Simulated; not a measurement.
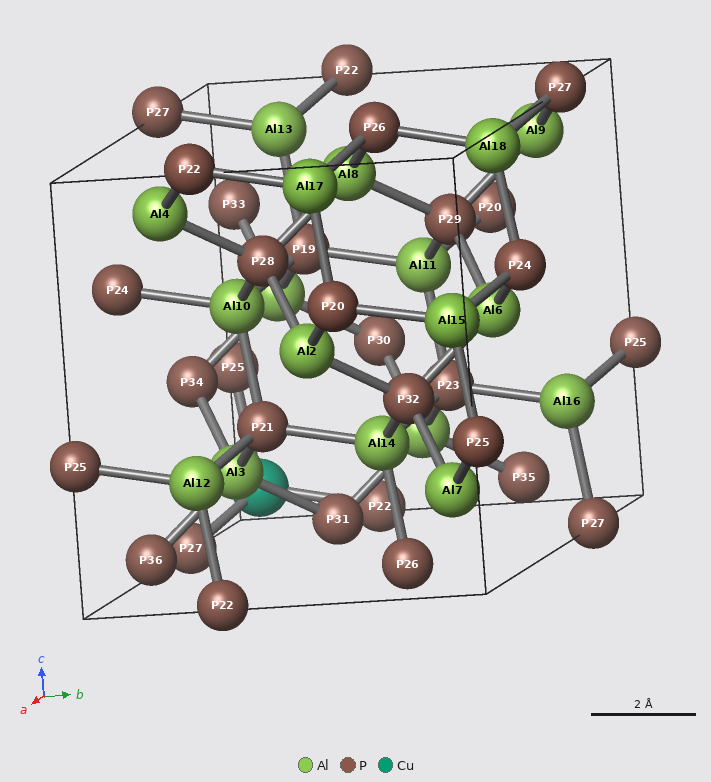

**Figure 1.** The starting structure (ball-and-stick view of the cell of the calculation, seen slightly off an axis; atoms are numbered from 1 in the order of the input). An atom can appear more than once, as a periodic image. Near neighbours in the periodic cell (some may lie outside the picture): Al has 4 P at 2.37 to 2.42 Å; P has 4 Al at 2.37 to 2.40 Å; P has 4 Al at 2.40 to 2.42 Å and 1 Cu at 2.39 Å; Cu has 3 P at 2.39 Å.

# Al₁₈CuP₁₈: geometry relaxation (part 1 of 3)

System: Al₁₈CuP₁₈ (defect cell, 37 atoms in the cell).
Method: DFT PBE, scalar-relativistic, plane waves, PAW, spin-polarised.

The structure derives from a Materials Project entry. It belongs to a series of runs on one base structure; here: Cu interstitial, charge +0, atoms relaxed at the host's cell, started again with a moment of 3 μB. Figures and captions count atoms from 1; the log counts them from 0 in places.

Input
```yaml
crystal:
  lattice:
    - [5.8314336284, -3.366779775, 6.3808424444]
    - [-1.0e-10, 6.7335595502, 6.3808424444]
    - [-5.8314336283, -3.3667797751, 6.3808424444]
  atoms:
    - { symbol: Al, position: [0.2230827221, 0.2237193248, 0.5567686766] }
    - { symbol: Al, position: [0.8886191115, 0.5577551819, 0.55783092] }
    - { symbol: Al, position: [0.5559949775, 0.2237445551, 0.2238274247] }
    - { symbol: Al, position: [0.8917124851, 0.2209106848, 0.8925043999] }
    - { symbol: Al, position: [0.2230759295, 0.5566594059, 0.2238655077] }
    - { symbol: Al, position: [0.5571076972, 0.8892650248, 0.5578300399] }
    - { symbol: Al, position: [0.8917499501, 0.8923791822, 0.2210199245] }
    - { symbol: Al, position: [0.5570812075, 0.5577113395, 0.8893650154] }
    - { symbol: Al, position: [0.2202434139, 0.8923706337, 0.8924791128] }
    - { symbol: Al, position: [0.6127740284, 0.280522104, 0.6135624702] }
    - { symbol: Al, position: [0.2798930846, 0.6134065735, 0.6135540667] }
    - { symbol: Al, position: [0.9433349406, 0.2823975824, 0.2824895535] }
    - { symbol: Al, position: [0.281779994, 0.2823723147, 0.9441082057] }
    - { symbol: Al, position: [0.6127753229, 0.6134536932, 0.2806193311] }
    - { symbol: Al, position: [0.9440601897, 0.9447150647, 0.618547487] }
    - { symbol: Al, position: [0.281804321, 0.9439874702, 0.282469567] }
    - { symbol: Al, position: [0.944065514, 0.6185195445, 0.9447838148] }
    - { symbol: Al, position: [0.6179015118, 0.9447157697, 0.9448214965] }
    - { symbol: P, position: [0.3484521176, 0.3490797221, 0.681001571] }
    - { symbol: P, position: [0.0154678259, 0.6817857274, 0.681863427] }
    - { symbol: P, position: [0.6802248422, 0.3491245476, 0.3492203675] }
    - { symbol: P, position: [0.0141762878, 0.3525441981, 0.0149016271] }
    - { symbol: P, position: [0.3484596926, 0.6808841637, 0.3492293531] }
    - { symbol: P, position: [0.6811517091, 0.0160987835, 0.6818750099] }
    - { symbol: P, position: [0.0142189141, 0.0148310179, 0.3525776344] }
    - { symbol: P, position: [0.6811364626, 0.6817774975, 0.0161892566] }
    - { symbol: P, position: [0.3519283256, 0.014774084, 0.0148737628] }
    - { symbol: P, position: [0.7381319116, 0.4040521293, 0.7388660394] }
    - { symbol: P, position: [0.403413875, 0.7387678894, 0.7388717103] }
    - { symbol: P, position: [0.0706204157, 0.4053825568, 0.4055084762] }
    - { symbol: P, position: [0.4047230739, 0.4054017838, 0.0714151527] }
    - { symbol: P, position: [0.7381273571, 0.7387783158, 0.404128672] }
    - { symbol: P, position: [0.0709970245, 0.0716633398, 0.7368103924] }
    - { symbol: P, position: [0.4047496977, 0.0712892918, 0.4055048795] }
    - { symbol: P, position: [0.0710132134, 0.7366790164, 0.0717834183] }
    - { symbol: P, position: [0.7360432779, 0.071674286, 0.0717965493] }
    - { symbol: Cu, position: [0.0888488854, 0.0894060077, 0.0893800157], spin: 3.0 }
  host:
    lattice:
      - [3.8876224189, 0.0, 0.0]
      - [-1.9438112095, 3.3667797751, 0.0]
      - [0.0, 0.0, 6.3808424444]
    atoms:
      - { symbol: Al, position: [0.3333333333, 0.6666666667, 4.68392e-05] }
      - { symbol: Al, position: [0.6666666667, 0.3333333333, 0.5000468392] }
      - { symbol: P, position: [0.3333333333, 0.6666666667, 0.3749531608] }
      - { symbol: P, position: [0.6666666667, 0.3333333333, 0.8749531608] }
basis:
  ecutwfc: 420
  xc_grid: 2
kpoints:
  mp_grid: { grid: [2, 2, 2], shift: [0.5, 0.5, 0.5] }
hamiltonian:
  xc: pbe
scf:
  occupations: { method: gaussian, width: 0.01 }
output:
  forces: true
  stress: false
  eigenvalues: true
  populations: true
  charged_corrections:
    defect_position: [0.14285714, 0.14285714, 0.14285714]
    epsilon: [[10.2174, 0.0, 0.0], [0.0, 10.2174, 0.0], [0.0, 0.0, 10.9919]]
  write_density: true
  write_potential: true
  elf: true
  volumetric_format: npy
magnetization:
  spin_polarized: true
relax:
  adjacent_minimum: "off"
  f_tol: 0.025
  max_steps: 45
```

Run on 4 threads of Arm Neoverse V2, 24 GiB of memory available, shared host.

Launched with:
```bash
dft run input.yaml --threads 4 --pin off --max-ram 10240MiB --backend cpu --events-out ev --progress --plain --runs-dir out
```

The program's output
```
Engine: dft, aarch64-unknown-linux-gnu
Pseudopotentials: kind: paw
Pseudopotential: Al, paw, valence charge 3, recommended cutoff 420 eV (normal), Al.paw
Pseudopotential: P, paw, valence charge 5, recommended cutoff 420 eV (normal), P.paw
Pseudopotential: Cu, paw, valence charge 19, recommended cutoff 420 eV (normal), Cu.paw
Functional definition: PBE
  parameter kappa = 0.804
  parameter beta = 0.06672455060314922
  exchange = pbe_x(kappa = kappa, mu = beta*pi^2/3)
  correlation = pbe_c(beta = beta)
Crystal: 37 atoms, lattice volume = 751.656 Å³
Basis set: ecut = 420 eV, 14733 PW (Γ), exchange–correlation on 128×128×128 points (8 copies of the dense FFT grid, shifted against one another)
Bands: 120, of which v1, the nominal top of the filled ones, is band 82 counted from 1 (81 counted from 0)
Symmetry: 1 space group operations
Space group: P1 (ITA 1), of the structure as read, at distance tolerance 9.1e-5 Å
Magnetic group: BNS 1.1 (UNI 1), of the structure as read, at distance tolerance 9.1e-5 Å
k-points: 4 of 8 (time reversal used)
Non-local potential: Al, projectors of the file, l = 0: 2, l = 1: 2, l = 2: 1
Non-local potential: P, projectors of the file, l = 0: 2, l = 1: 2, l = 2: 2
Non-local potential: Cu, projectors of the file, l = 0: 3, l = 1: 2, l = 2: 3, l = 3: 1
PAW form: soft (Blöchl's): semilocal exchange-correlation on the pseudo side does not see the compensation charge
PAW one-centre angular grid: Al, 110 points (default); XC on 64 Gauss nodes
PAW one-centre angular grid: P, 110 points (default); XC on 64 Gauss nodes
PAW one-centre angular grid: Cu, 590 points (default); XC on 64 Gauss nodes
Initial density: superposition of atomic densities (chi_scale 0.1, normalization cell)
Starting moments: Σ|m| = 3 μB on 1 of 37 sites
Initial wavefunctions: pseudopotential atomic-orbital guess
Functional: x = pbe(κ = 0.804, μ = 0.2195149727645171), c = pbe(β = 0.06672455060314922)
SCF iter   1: F=—  HF=-29929.675569 eV  |F-HF|=—  |Δ(HF+E_count)|=         —  Δρ=7.08e-2 (↑7.08e-2 ↓2.98e-2)  dr2=7.10e1  dr2_m=4.05e0  M=1.000 μB ∫|m|=2.310 μB  β_m=0.30  ethr=3.10e-3  ⟨swp⟩=9.8  Hψ=5602  notcnv=0  defer=59
preconditioner: auto → Resta (q_TF=auto, 2.115 Å⁻¹)  ε∞=5.0  [insulator: Δε(μ)=0.209 eV  Ē_g=8.457 eV  σ=0.010 eV  W_gap=0.66  n_scr=124 (ndim 8)  ℏωp=16.9 eV  f_vac=0.000  D(μ)=44.30/eV (n_scr^D=438)  ε∞_Penn≈5.0]
spin=Collinear: Resta preconditioning applied to the charge; magnetization (m = ρ↑ − ρ↓) channel mixes plain (no charge-response kernel on spin).
SCF iter   2: F=—  HF=-29928.959071 eV  |F-HF|=—  |Δ(HF+E_count)|=   7.16e-1  Δρ=7.29e-2 (↑2.42e-2 ↓7.29e-2)  dr2=2.53e1  dr2_m=1.34e1  M=0.500 μB ∫|m|=0.537 μB  β_m=0.30  ethr=3.10e-3  ⟨swp⟩=4.0  Hψ=2609  notcnv=0  defer=257
SCF iter   3: F=—  HF=-29923.812015 eV  |F-HF|=—  |Δ(HF+E_count)|=    5.15e0  Δρ=3.67e-2 (↑2.74e-2 ↓3.67e-2)  dr2=7.05e0  dr2_m=5.92e0  M=0.500 μB ∫|m|=0.597 μB  β_m=0.30  ethr=3.10e-3  ⟨swp⟩=3.5  Hψ=2137  notcnv=0  defer=254
SCF iter   4: F=—  HF=-29924.128324 eV  |F-HF|=—  |Δ(HF+E_count)|=   3.16e-1  Δρ=4.09e-2 (↑4.09e-2 ↓9.45e-3)  dr2=1.38e1  dr2_m=1.82e0  M=0.500 μB ∫|m|=0.825 μB  β_m=0.30  ethr=3.10e-3  ⟨swp⟩=3.0  Hψ=1908  notcnv=0  defer=254
SCF iter   5: F=—  HF=-29923.145861 eV  |F-HF|=—  |Δ(HF+E_count)|=   9.82e-1  Δρ=2.78e-2 (↑8.21e-3 ↓2.78e-2)  dr2=2.47e0  dr2_m=2.17e0  M=0.500 μB ∫|m|=0.550 μB  β_m=0.30  ethr=3.10e-3  ⟨swp⟩=3.8  Hψ=2057  notcnv=0  defer=254
SCF iter   6: F=—  HF=-29922.866293 eV  |F-HF|=—  |Δ(HF+E_count)|=   2.80e-1  Δρ=1.33e-2 (↑1.33e-2 ↓1.13e-2)  dr2=2.79e-2  dr2_m=1.03e0  M=0.500 μB ∫|m|=0.562 μB  β_m=0.30  ethr=1.51e-3  ⟨swp⟩=2.5  Hψ=1814  notcnv=0  defer=254
SCF iter   7: F=—  HF=-29922.926992 eV  |F-HF|=—  |Δ(HF+E_count)|=   6.07e-2  Δρ=1.11e-2 (↑7.62e-3 ↓1.11e-2)  dr2=8.63e-2  dr2_m=6.00e-1  M=0.500 μB ∫|m|=0.543 μB  β_m=0.30  ethr=1.71e-5  ⟨swp⟩=3.0  Hψ=1824  notcnv=0  defer=254
SCF iter   8: F=—  HF=-29922.957274 eV  |F-HF|=—  |Δ(HF+E_count)|=   3.03e-2  Δρ=7.93e-3 (↑7.93e-3 ↓5.62e-3)  dr2=3.12e-2  dr2_m=3.16e-1  M=0.500 μB ∫|m|=0.540 μB  β_m=0.30  ethr=1.71e-5  ⟨swp⟩=3.0  Hψ=1540  notcnv=0  defer=254
Mixer restart at iter 8: flushing history
spin-set hold released at iteration 8 (site moments contracting): the magnetisation degrees of freedom join the quasi-Newton model from the next iteration; the mixer history was flushed
SCF iter   9: F=—  HF=-29922.972133 eV  |F-HF|=—  |Δ(HF+E_count)|=   1.49e-2  Δρ=5.44e-3 (↑4.85e-3 ↓5.44e-3)  dr2=1.71e-3  dr2_m=1.82e-1  M=0.500 μB ∫|m|=0.532 μB  β_m=0.65  ethr=1.71e-5  ⟨swp⟩=2.5  Hψ=1605  notcnv=0  defer=254
SCF iter  10: F=—  HF=-29923.162933 eV  |F-HF|=—  |Δ(HF+E_count)|=   1.91e-1  Δρ=7.84e-3 (↑7.84e-3 ↓6.06e-3)  dr2=1.01e0  dr2_m=5.53e-3  M=0.500 μB ∫|m|=0.522 μB  β_m=0.65  ethr=1.05e-6  ⟨swp⟩=5.0  Hψ=2585  notcnv=0  defer=254
SCF iter  11: F=—  HF=-29922.995156 eV  |F-HF|=—  |Δ(HF+E_count)|=   1.68e-1  Δρ=4.04e-4 (↑4.04e-4 ↓1.86e-4)  dr2=2.25e-3  dr2_m=1.18e-4  M=0.500 μB ∫|m|=0.528 μB  β_m=0.82  ethr=1.05e-6  ⟨swp⟩=4.8  Hψ=3001  notcnv=0  defer=254
SCF iter  12: F=—  HF=-29922.995059 eV  |F-HF|=—  |Δ(HF+E_count)|=   9.66e-5  Δρ=2.17e-4 (↑1.76e-4 ↓2.17e-4)  dr2=8.34e-4  dr2_m=6.26e-6  M=0.500 μB ∫|m|=0.528 μB  β_m=0.84  ethr=1.05e-6  ⟨swp⟩=2.4  Hψ=895  notcnv=0  defer=254
SCF iter  13: F=—  HF=-29922.994946 eV  |F-HF|=—  |Δ(HF+E_count)|=   1.13e-4  Δρ=1.98e-5 (↑1.98e-5 ↓8.64e-6)  dr2=1.25e-6  dr2_m=1.23e-6  M=0.500 μB ∫|m|=0.529 μB  β_m=0.90  ethr=5.12e-7  ⟨swp⟩=2.0  Hψ=1200  notcnv=0  defer=254
SCF iter  14: F=—  HF=-29922.994949 eV  |F-HF|=—  |Δ(HF+E_count)|=   2.95e-6  Δρ=7.69e-6 (↑7.69e-6 ↓5.85e-6)  dr2=1.14e-6  dr2_m=4.02e-8  M=0.500 μB ∫|m|=0.530 μB  β_m=0.95  ethr=7.70e-10  ⟨swp⟩=25.1  Hψ=10727  notcnv=0
SCF iter  15: F=-29922.994949 eV  HF=-29922.994949 eV  |F-HF|=1.52e-9  |Δ(HF+E_count)|=   1.72e-7  Δρ=7.48e-7 (↑7.48e-7 ↓5.38e-7)  dr2=2.69e-8  dr2_m=9.96e-10  M=0.500 μB ∫|m|=0.530 μB  ethr=6.96e-10  ⟨swp⟩=10.4  Hψ=5720  notcnv=0
SCF 1 converged in 15 iterations: F = -29922.994949 eV  dr2 = 2.69e-8
  greatest PAW one-centre occupation: 1.000 electrons in one spin orbital (limit 2), on the Cu atom at site 36 (counted from 0), in its partial waves of l = 0
relax step   1: F+E_penalty+E_count = -29922.99494888 eV  Δ(F+E_penalty+E_count) = +0.000e0 eV  max|allowed force component| = 1.733e-2 eV/Å  Δτ_max = 0.0000 Å  (15 SCF iters, dr2 threshold 1.56e-5 eV, accepted)
Initial density: handed on by an earlier stage of this run
Starting moments: Σ|m| = 3 μB on 1 of 37 sites; this step starts from the density that it was given
Initial wavefunctions: those handed on with the density
iter 1 solved again at ethr=1.65e-11 eV; its pass at ethr=3.10e-3 eV (dr2=2.69e-8 eV) is discarded
SCF iter   1: F=—  HF=-29922.994949 eV  |F-HF|=—  |Δ(HF+E_count)|=         —  Δρ=7.48e-7 (↑7.48e-7 ↓5.38e-7)  dr2=2.69e-8  dr2_m=9.95e-10  M=0.500 μB ∫|m|=0.530 μB  β_m=0.30  ethr=1.65e-11  ⟨swp⟩=1.0  Hψ=2272  notcnv=0
preconditioner: auto → Resta (q_TF=auto, 2.115 Å⁻¹)  ε∞=5.1  [insulator: Δε(μ)=0.118 eV  Ē_g=8.288 eV  σ=0.010 eV  W_gap=0.66  n_scr=124 (ndim 8)  ℏωp=16.9 eV  f_vac=0.000  D(μ)=38.56/eV (n_scr^D=372)  ε∞_Penn≈5.1]
spin=Collinear: Resta preconditioning applied to the charge; magnetization (m = ρ↑ − ρ↓) channel mixes plain (no charge-response kernel on spin).
iter 2 did not close the SCF: its close was put off for a magnetic moment that had not settled (scf_convergence_deferred on its scf_iter line)
SCF iter   2: F=-29922.994949 eV  HF=-29922.994949 eV  |F-HF|=2.26e-9  |Δ(HF+E_count)|=   4.37e-9  Δρ=8.46e-7 (↑8.46e-7 ↓6.82e-7)  dr2=2.09e-8  dr2_m=5.66e-10  M=0.500 μB ∫|m|=0.530 μB  β_m=0.58  ethr=1.65e-11  ⟨swp⟩=8.0  Hψ=4509  notcnv=0
SCF iter   3: F=-29922.994949 eV  HF=-29922.994949 eV  |F-HF|=1.27e-8  |Δ(HF+E_count)|=   1.07e-8  Δρ=7.43e-7 (↑7.43e-7 ↓7.11e-7)  dr2=1.17e-8  dr2_m=1.40e-10  M=0.500 μB ∫|m|=0.530 μB  ethr=1.28e-11  ⟨swp⟩=6.5  Hψ=5082  notcnv=0
SCF 2 converged in 3 iterations: F = -29922.994949 eV  dr2 = 1.17e-8
relax step   2: F+E_penalty+E_count = -29922.99494889 eV  Δ(F+E_penalty+E_count) = -3.747e-9 eV  max|allowed force component| = 1.732e-2 eV/Å  Δτ_max = 0.0000 Å  (3 SCF iters, accepted)
```

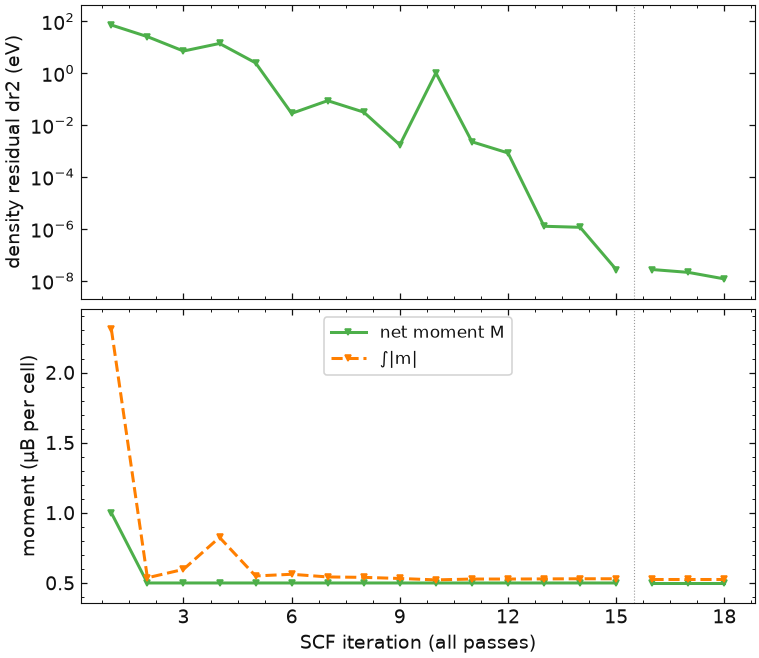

**Figure 2.** Convergence of the self-consistent field: density residual dr2 and magnetic moment against the SCF iteration. The dotted lines part the SCF passes of the relaxation: geometry steps, rejected trials and re-solves on a re-selected basis. The passes take 15 and 3 iterations. The net moment goes from 1.0 to 0.5 μB per cell.

The PBE relaxation behind this (37 atoms in its input) took 85 s of wall time on 4 threads of Arm Neoverse V2. The machine was shared, so the time is rough. The program was a development build.
